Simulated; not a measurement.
# AlH₄ (doublet): trial inputs and their diagnosis at scale of all distances = 1.983

2 inputs are run for AlH₄ (doublet) as typed; the log has to tell whether the result can be used and what must change.

Computed with an electronic-structure code, Gaussian basis. Level: the settings change from run to run.

### 1 What is computed

The geometry derives from a PBE0/def2-TZVP stationary point (not a proven minimum). All distances are scaled together.

5 atoms, charge 0, spin multiplicity 2.

Atoms are counted from 1 here; the program's logs count them from 0.

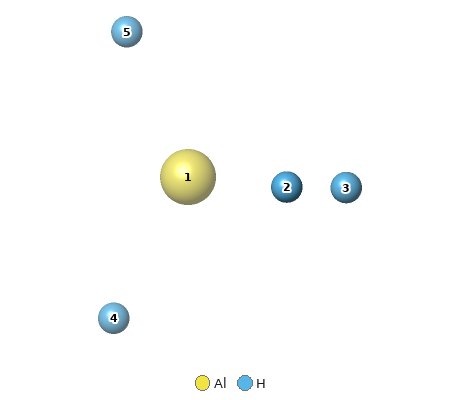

The geometry (aluminium yellow, hydrogen blue); atoms are numbered from 1 in the order of the file.

### 2 Attempt 1

The input, in.yaml:

```yaml
crystal:
  periodic: [false, false, false]
  atoms:
    - {symbol: Al, position_ang: [-0.118716, 0.000291, -0.263279]}
    - {symbol: H, position_ang: [0.889816, 0.003573, 3.937785]}
    - {symbol: H, position_ang: [-0.628741, -0.017661, 3.879519]}
    - {symbol: H, position_ang: [1.454137, 2.743103, -0.374385]}
    - {symbol: H, position_ang: [1.462685, -2.736797, -0.395193]}
basis:
  gaussian: {orbitals: 6-31G}
magnetization: {spin_polarized: false, initial_magnetization: 1}
correlation: {active_space: {window: {electrons: 3, orbitals: 3}, places: [1, 2]}}
accuracy: high
```

Started as:

```bash
dft run in.yaml --threads 1 --pin off --events-out ev --progress --plain --max-ram 2393MiB
```

Standard output:

```text
Error: invalid value for `correlation.active_space`: name one of window, places and ras
```

Wall time 0.03 s (1 thread of Arm Neoverse N1, shared host).

**Diagnosis.** The run was refused. The active space is defined twice. Cure: keep one definition.

### 3 Attempt 2

The input, in.yaml:

```yaml
crystal:
  periodic: [false, false, false]
  atoms:
    - {symbol: Al, position_ang: [-0.118716, 0.000291, -0.263279]}
    - {symbol: H, position_ang: [0.889816, 0.003573, 3.937785]}
    - {symbol: H, position_ang: [-0.628741, -0.017661, 3.879519]}
    - {symbol: H, position_ang: [1.454137, 2.743103, -0.374385]}
    - {symbol: H, position_ang: [1.462685, -2.736797, -0.395193]}
basis:
  gaussian: {orbitals: 6-31G}
magnetization: {spin_polarized: false, initial_magnetization: 1}
correlation: {method: mp2, frozen_orbitals: {Al: 20}}
```

Launched as before.

Standard output:

```text
Functional definition: HF
  name "HF"
  cite "Fock, Z. Phys. 61, 126 (1930) doi:10.1007/BF01340294"
  parent pbe
  exchange = exact_x
  correlation = 0
Error: "frozen_orbitals" has no count for H
```

Run time: 0.03 s. Hardware: 1 thread of Arm Neoverse N1, shared host.

What is wrong: The run was refused. The frozen-orbital counts are incomplete or too large. Fix: leave frozen_orbitals out, or give each element a count that its core has.

### 4 Summary

```tsv
attempt	level	ended	cause	time
1	CASSCF(3,3)/6-31G	refused	the active space is defined twice	0.03 s
2	MP2 on ROHF/6-31G	refused	the frozen-orbital counts are incomplete or too large	0.03 s
```

2 refused.
